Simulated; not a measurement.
## Single-point calculation, with input and output: CrCl2O2

CrCl2O2 (P2₁, 10 atoms in the cell), computed with DFT PBE+U, scalar-relativistic, plane waves, PAW, Ueff = 3.7 eV on Cr d, no spin polarisation.

The structure derives from a Materials Project entry. Figures and captions count atoms from 1; the log counts them from 0 in places.

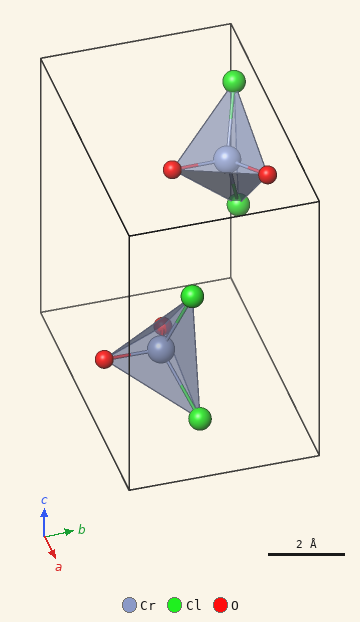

The input geometry (polyhedral view of the cell of the calculation, seen at an oblique angle; polyhedra are completed across the faces of the cell).

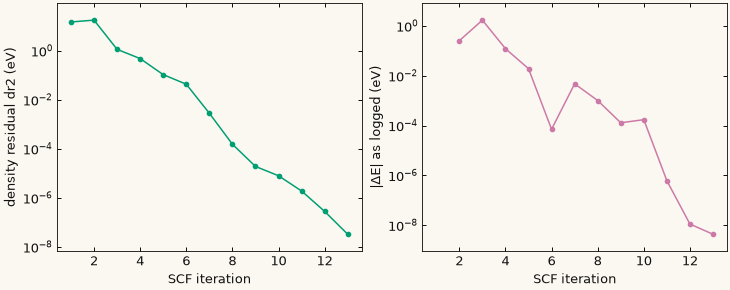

Convergence of the self-consistent field: density residual dr2 and size of the energy change against the SCF iteration. The residual falls almost steadily, with no more than small rises.

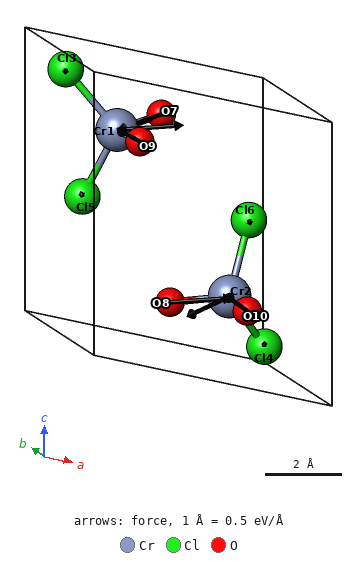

Forces on the atoms as black arrows (ball-and-stick view of the cell of the calculation, seen slightly off an axis; atoms are numbered from 1 in the order of the input). The largest act on Cr1, Cr2 (0.91 eV/Å); O7, O8 (0.84 eV/Å); O9, O10 (0.83 eV/Å). The geometry is not a stationary point of this energy.

The input and output of the run follow.

## The input
```yaml
crystal:
  lattice:
    - [6.983785, 0.0, 0.0]
    - [0.0, 5.413085, 0.0]
    - [-2.137193, 0.0, 7.436441]
  atoms:
    - { symbol: Cr, position: [0.33632, 0.824162, 0.72494] }
    - { symbol: Cr, position: [0.66368, 0.324162, 0.27506] }
    - { symbol: Cl, position: [0.155121, 0.944751, 0.888144] }
    - { symbol: Cl, position: [0.844879, 0.444751, 0.111856] }
    - { symbol: Cl, position: [0.222525, 0.935997, 0.452468] }
    - { symbol: Cl, position: [0.777475, 0.435997, 0.547532] }
    - { symbol: O, position: [0.553875, 0.935354, 0.801449] }
    - { symbol: O, position: [0.446125, 0.435354, 0.198551] }
    - { symbol: O, position: [0.346718, 0.530826, 0.731854] }
    - { symbol: O, position: [0.653282, 0.030826, 0.268146] }
basis:
  ecutwfc: 420
  fft_grid_basis: typed
kpoints:
  mp_grid: { grid: [4, 6, 4] }
hamiltonian:
  xc: pbe
  hubbard: { sites: [{ species: Cr, l: d, u_eff: 3.7 }] }
scf:
  occupations: { method: gaussian, width: 0.05 }
output:
  forces: true
  stress: true
  eigenvalues: true
  bader: true
  write_density: true
  volumetric_format: npy
```

Launch command:
```bash
dft run input.yaml --threads 2 --pin off --max-ram 4096MiB --backend cpu --events-out ev --progress --plain --runs-dir out
```

## Log
```
Cr: projections on atomic orbitals take those of the free atom [Ne] 3s2 3p6 3d5 4s1, of charge +0.00 (hamiltonian.pseudopotentials.projection_atoms); the dataset's partial waves leave at most 7.0e-7 of an orbital's norm unspanned inside its sphere
Cl: projections on atomic orbitals take those of the free atom [Ne] 3s2 3p5, of charge +0.00 (hamiltonian.pseudopotentials.projection_atoms); the dataset's partial waves leave at most 2.1e-7 of an orbital's norm unspanned inside its sphere
O: projections on atomic orbitals take those of the free atom [He] 2s2 2p4, of charge +0.00 (hamiltonian.pseudopotentials.projection_atoms); the dataset's partial waves leave at most 1.9e-8 of an orbital's norm unspanned inside its sphere
Engine: dft, aarch64-unknown-linux-gnu
Pseudopotentials: kind: paw
Pseudopotential: Cr, paw, valence charge 14, recommended cutoff 420 eV (normal), Cr.paw
Pseudopotential: Cl, paw, valence charge 7, recommended cutoff 420 eV (normal), Cl.paw
Pseudopotential: O, paw, valence charge 6, recommended cutoff 420 eV (normal), O.paw
Functional definition: PBE
  parameter kappa = 0.804
  parameter beta = 0.06672455060314922
  exchange = pbe_x(kappa = kappa, mu = beta*pi^2/3)
  correlation = pbe_c(beta = beta)
Crystal: 10 atoms, lattice volume = 281.126 Å³
Basis set: ecut = 420 eV, 5475 PW (Γ), exchange–correlation on 96×80×108 points (8 copies of the dense FFT grid, shifted against one another)
Bands: 50, of which v1, the nominal top of the filled ones, is band 40 counted from 1 (39 counted from 0)
Symmetry: 2 space group operations
Space group: P21 (ITA 4), of the structure as read, at distance tolerance 6.6e-5 Å
k-points: 40 of 96 (time reversal used)
Non-local potential: Cr, projectors of the file, l = 0: 3, l = 1: 2, l = 2: 3, l = 3: 1
Non-local potential: Cl, projectors of the file, l = 0: 2, l = 1: 2, l = 2: 2
Non-local potential: O, projectors of the file, l = 0: 2, l = 1: 2, l = 2: 1
PAW form: soft (Blöchl's): semilocal exchange-correlation on the pseudo side does not see the compensation charge
PAW one-centre angular grid: Cr, 590 points (default); XC on 64 Gauss nodes
PAW one-centre angular grid: Cl, 110 points (default); XC on 64 Gauss nodes
PAW one-centre angular grid: O, 110 points (default); XC on 64 Gauss nodes
Initial density: superposition of atomic densities (chi_scale 0.1, normalization cell, long waves of neutral atoms under a Hubbard term (reshape's long-wave potential 0.14 eV rms, cloud 2.41 Å wide))
Initial wavefunctions: pseudopotential atomic-orbital guess
Functional: x = pbe(κ = 0.804, μ = 0.2195149727645171), c = pbe(β = 0.06672455060314922)
SCF iter   1: F=—  HF=-13338.900661 eV  |F-HF|=—  |Δ(HF+E_count)|=         —  Δρ=5.09e-2  dr2=1.49e1  ethr=3.10e-3  ⟨swp⟩=6.8  Hψ=7964  notcnv=0
preconditioner: auto → Resta (q_TF=auto, 2.213 Å⁻¹)  ε∞=5.8  [insulator: Δε(μ)=1.686 eV  Ē_g=8.101 eV  σ=0.050 eV  W_gap=1.00  n_scr=54 (ndim 8)  ℏωp=17.7 eV  f_vac=0.236  D(μ)=0.00/eV (n_scr^D=0)  ε∞_Penn≈5.8]
SCF iter   2: F=—  HF=-13338.646706 eV  |F-HF|=—  |Δ(HF+E_count)|=   2.54e-1  Δρ=7.77e-2  dr2=1.77e1  ethr=3.10e-3  ⟨swp⟩=3.0  Hψ=4400  notcnv=0  defer=160
SCF iter   3: F=—  HF=-13336.943883 eV  |F-HF|=—  |Δ(HF+E_count)|=    1.70e0  Δρ=2.21e-2  dr2=1.14e0  ethr=3.10e-3  ⟨swp⟩=3.0  Hψ=4320  notcnv=0  defer=160
SCF iter   4: F=—  HF=-13336.822371 eV  |F-HF|=—  |Δ(HF+E_count)|=   1.22e-1  Δρ=1.40e-2  dr2=4.78e-1  ethr=1.42e-3  ⟨swp⟩=2.0  Hψ=3040  notcnv=0  defer=160
SCF iter   5: F=—  HF=-13336.803186 eV  |F-HF|=—  |Δ(HF+E_count)|=   1.92e-2  Δρ=6.19e-3  dr2=1.06e-1  ethr=5.98e-4  ⟨swp⟩=3.0  Hψ=3280  notcnv=0  defer=160
SCF iter   6: F=—  HF=-13336.803257 eV  |F-HF|=—  |Δ(HF+E_count)|=   7.08e-5  Δρ=3.54e-3  dr2=4.31e-2  ethr=1.33e-4  ⟨swp⟩=2.0  Hψ=3210  notcnv=0  defer=160
SCF iter   7: F=—  HF=-13336.798513 eV  |F-HF|=—  |Δ(HF+E_count)|=   4.74e-3  Δρ=8.12e-4  dr2=2.82e-3  ethr=5.39e-5  ⟨swp⟩=2.0  Hψ=2560  notcnv=0  defer=160
SCF iter   8: F=—  HF=-13336.799523 eV  |F-HF|=—  |Δ(HF+E_count)|=   1.01e-3  Δρ=1.93e-4  dr2=1.54e-4  ethr=3.53e-6  ⟨swp⟩=2.7  Hψ=2902  notcnv=0  defer=160
SCF iter   9: F=—  HF=-13336.799652 eV  |F-HF|=—  |Δ(HF+E_count)|=   1.29e-4  Δρ=6.36e-5  dr2=1.91e-5  ethr=1.92e-7  ⟨swp⟩=2.0  Hψ=2772  notcnv=0  defer=160
SCF iter  10: F=—  HF=-13336.799824 eV  |F-HF|=—  |Δ(HF+E_count)|=   1.72e-4  Δρ=4.51e-5  dr2=7.95e-6  ethr=2.38e-8  ⟨swp⟩=2.0  Hψ=2822  notcnv=0  defer=160
SCF iter  11: F=—  HF=-13336.799824 eV  |F-HF|=—  |Δ(HF+E_count)|=   6.09e-7  Δρ=2.28e-5  dr2=1.90e-6  ethr=9.94e-9  ⟨swp⟩=2.0  Hψ=2639  notcnv=0  defer=160
SCF iter  12: F=—  HF=-13336.799824 eV  |F-HF|=—  |Δ(HF+E_count)|=   1.11e-8  Δρ=8.27e-6  dr2=2.80e-7  ethr=2.37e-9  ⟨swp⟩=2.9  Hψ=2657  notcnv=0  defer=160
SCF iter  13: F=-13336.799824 eV  HF=-13336.799824 eV  |F-HF|=2.06e-8  |Δ(HF+E_count)|=   4.33e-9  Δρ=2.98e-6  dr2=3.27e-8  ethr=1.25e-10  ⟨swp⟩=10.0  Hψ=6950  notcnv=0
SCF 1 converged in 13 iterations: F = -13336.799824 eV  dr2 = 3.27e-8
  greatest PAW one-centre occupation: 1.000 electrons in one spin orbital (limit 2), on the Cr atom at site 1 (counted from 0), in its partial waves of l = 0
SCF converged after 13 iterations
Free energy (F): -13336.799824 eV
Harris-Foulkes:  -13336.799824 eV  (|F-HF|=2.06e-8)
Internal energy: -13336.799824 eV  (E = F + TS)
E sigma→0 (E₀):  -13336.799824 eV
Fermi energy:    -0.388997 eV
--- Per-component energies (eV) ---
  E_band       = -1248.430285
  E_kinetic    = 2004.000932
  E_local      = -10214.560515  (includes V_loc(G=0)·N_el)
  E_nonlocal   = 457.372381
  E_hartree    = 4152.766938
  E_xc         = -992.007506
  E_vxc        = -1205.496301  (∫ρ·V_xc dr)
  E_hubbard    = 9.146852  (on-site DFT+U / exact-exchange correction)
  E_vhub       = 1.630623  (the Hubbard potential's part of the band-sum identity)
  E_paw        = -5650.508001  (= ΣΔE_a)
  E_vpaw       = -596.907119  (= ΣTr[D̂ρ^β])
  E_aug_tail   = 0.010333  (compensation charges beyond the density's cutoff)
  E_ewald      = -3103.021239
  E_smearing   = -0.000000  (= −TS)
  E_closure    = 0.000000  (closes the sum)
  Σ components = -13336.799824   (vs F -13336.799824, Δ=0.00e0)
--- Forces (eV/Å), atoms counted from 1 ---
  atom   1  Cr     0.71554497    -0.46821570     0.31851065
  atom   2  Cr    -0.71554497    -0.46821570    -0.31851065
  atom   3  Cl     0.01850300     0.00956966    -0.07684058
  atom   4  Cl    -0.01850300     0.00956966     0.07684058
  atom   5  Cl    -0.04592296    -0.00269463     0.06719636
  atom   6  Cl     0.04592296    -0.00269463    -0.06719636
  atom   7  O     -0.70310986    -0.36373776    -0.28206583
  atom   8  O      0.70310986    -0.36373776     0.28206583
  atom   9  O      0.00872337     0.82506769    -0.02309858
  atom  10  O     -0.00872337     0.82506769     0.02309858
  max |Σ_I F_I| component: 2.15e-5 eV/Å
--- Stress (GPa, compression-positive) ---
       -1.020984       0.000000      -0.302426
        0.000000      -1.644678      -0.000000
       -0.302426      -0.000000      -0.366354
  P = ⅓ Tr σ = -1.0107 GPa (-10.107 kbar)
--- Band table (eV; the first three rows and the last of 40) ---
  k-point 0: bands = ["-73.4856", "-73.4856", "-44.9822", "-44.9822", "-44.9018", "-44.9018", "-44.7476", "-44.7475", "-17.7315", "-17.6913", "-17.3917", "-17.3693", "-14.6804", "-14.6092", "-14.4905", "-14.4867", "-4.7610", "-4.7376", "-4.6297", "-4.5882", "-4.3527", "-4.3328", "-4.1981", "-4.1413", "-4.1330", "-4.0389", "-3.8203", "-3.7134", "-3.3676", "-3.1525", "-2.9336", "-2.8869", "-2.5475", "-2.4930", "-1.9159", "-1.8606", "-1.8597", "-1.7497", "-1.7006", "-1.6647", "0.7887", "0.9008", "1.2751", "1.3922", "1.6382", "1.7380", "2.7585", "2.7944", "3.1714", "3.2271"]
  k-point 1: bands = ["-73.4856", "-73.4856", "-44.9822", "-44.9822", "-44.9018", "-44.9018", "-44.7476", "-44.7476", "-17.7279", "-17.6949", "-17.3907", "-17.3703", "-14.6700", "-14.6092", "-14.5090", "-14.4795", "-4.7543", "-4.7325", "-4.6240", "-4.5939", "-4.3450", "-4.3098", "-4.2433", "-4.2021", "-4.0837", "-4.0249", "-3.7751", "-3.7173", "-3.3890", "-3.1786", "-2.9103", "-2.8306", "-2.5877", "-2.4688", "-1.9488", "-1.9229", "-1.8378", "-1.7821", "-1.6935", "-1.6355", "0.8135", "0.8944", "1.2836", "1.3778", "1.5976", "1.6682", "2.7718", "2.8053", "3.1808", "3.2222"]
  k-point 2: bands = ["-73.4856", "-73.4856", "-44.9822", "-44.9822", "-44.9018", "-44.9018", "-44.7476", "-44.7476", "-17.7232", "-17.6995", "-17.3897", "-17.3713", "-14.6562", "-14.6128", "-14.5201", "-14.4798", "-4.7436", "-4.7308", "-4.6115", "-4.6062", "-4.3189", "-4.3088", "-4.2567", "-4.2537", "-4.0553", "-4.0291", "-3.7328", "-3.7105", "-3.4055", "-3.2223", "-2.8366", "-2.8013", "-2.6381", "-2.4466", "-1.9766", "-1.9580", "-1.8863", "-1.7648", "-1.6890", "-1.6194", "0.8508", "0.8753", "1.2979", "1.3571", "1.5543", "1.6079", "2.7851", "2.8136", "3.1975", "3.2107"]
  k-point 39: bands = ["-73.4856", "-73.4856", "-44.9822", "-44.9822", "-44.9018", "-44.9018", "-44.7476", "-44.7476", "-17.6828", "-17.6828", "-17.4013", "-17.4013", "-14.6353", "-14.6353", "-14.5011", "-14.5011", "-4.8682", "-4.8682", "-4.7628", "-4.7628", "-4.3615", "-4.3615", "-4.2812", "-4.2812", "-4.0495", "-4.0495", "-3.7806", "-3.7806", "-3.2833", "-3.2833", "-2.6573", "-2.6573", "-2.3829", "-2.3829", "-1.9489", "-1.9489", "-1.7692", "-1.7692", "-1.5876", "-1.5876", "0.8308", "0.8308", "1.2675", "1.2675", "1.5971", "1.5971", "2.7152", "2.7152", "3.3220", "3.3220"]
Occupation matrices written to [file]
--- Bader charges: 10 sites ---
  site symbol  charge [e]  shift [e]
     0     Cr      1.9265     0.0093
     1     Cr      1.9265     0.0093
     2     Cl     -0.3645     0.0002
     3     Cl     -0.3645     0.0002
     4     Cl     -0.3754     0.0002
     5     Cl     -0.3754     0.0002
     6      O     -0.5885     0.0049
     7      O     -0.5885     0.0049
     8      O     -0.5981     0.0048
     9      O     -0.5981     0.0048
  estimated error of the sums over rays = 6.0e-4 e
```

## Key numbers

```json
{"quantity": "outcome", "value": "converged"}
{"quantity": "space group (tolerance 0.01 Å)", "value": "P2₁ (4)"}
{"quantity": "electrons treated", "value": "80"}
{"quantity": "free energy", "value": "−13336.7998 eV"}
{"quantity": "Fermi energy", "value": "−0.389 eV"}
{"quantity": "gap on the k-point mesh", "value": "2.36 eV"}
{"quantity": "pressure", "value": "−1.01 GPa"}
{"quantity": "largest force (length of the vector)", "value": "0.913 eV/Å"}
{"quantity": "hardware", "value": "2 threads of Arm Neoverse V2, 24 GiB of memory available, shared host"}
{"quantity": "wall time", "value": "83 s (CPU time 2.8 min)"}
{"quantity": "peak memory", "value": "0.97 GiB"}
```
